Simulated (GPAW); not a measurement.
# Electron bands of SrTe

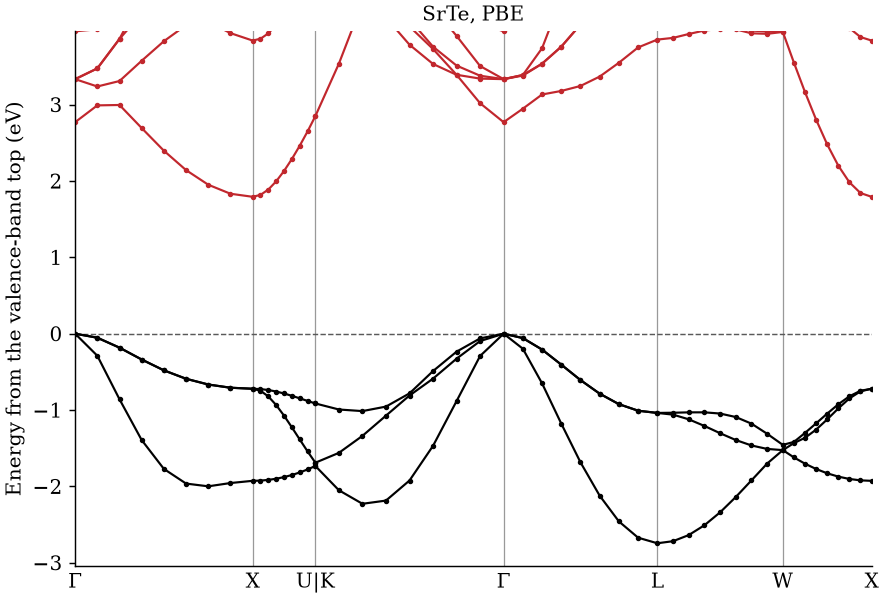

SrTe, cubic, space group Fm3̄m (No. 225), with a = 6.712 Å. The bands below were taken from a PBE calculation by GPAW (a plane-wave cutoff of 450 eV). Dots are the computed points. Zero is the top of the valence band.

On the lines shown, the highest filled state is at Γ, the lowest empty one at X. That makes an indirect gap of 1.79 eV. Vertical transitions start at 2.51 eV, at X. The top valence bands (3 of them) reach down to −2.7 eV. PBE as a rule gives too small a gap, so the measured one is probably larger. Spin–orbit coupling is left out; with Te in the crystal it would split and shift some of these bands, gaps included.

| point | highest filled (eV) | lowest empty (eV) | difference (eV) |
| --- | --- | --- | --- |
| Γ | 0.00 | 2.77 | 2.77 |
| X | −0.72 | 1.79 | 2.51 |
| U | −0.91 | 2.85 | 3.76 |
| K | −0.91 | 2.85 | 3.76 |
| L | −1.04 | 3.85 | 4.89 |
| W | −1.46 | 3.95 | 5.41 |

Measured cost of this study's runs, whether or not they are used above (GPAW, PBE, SrTe, 2 atoms, cutoff 450 eV), all on 4 MPI ranks of Arm Neoverse V1, shared host:

| run | k-mesh | wall time |
| --- | --- | --- |
| SCF | 6×6×6 | 5.4 s |
| bands | – | 8.3 s |

Each time is that of one step. Some steps read the files of earlier runs, which need not all be listed here.
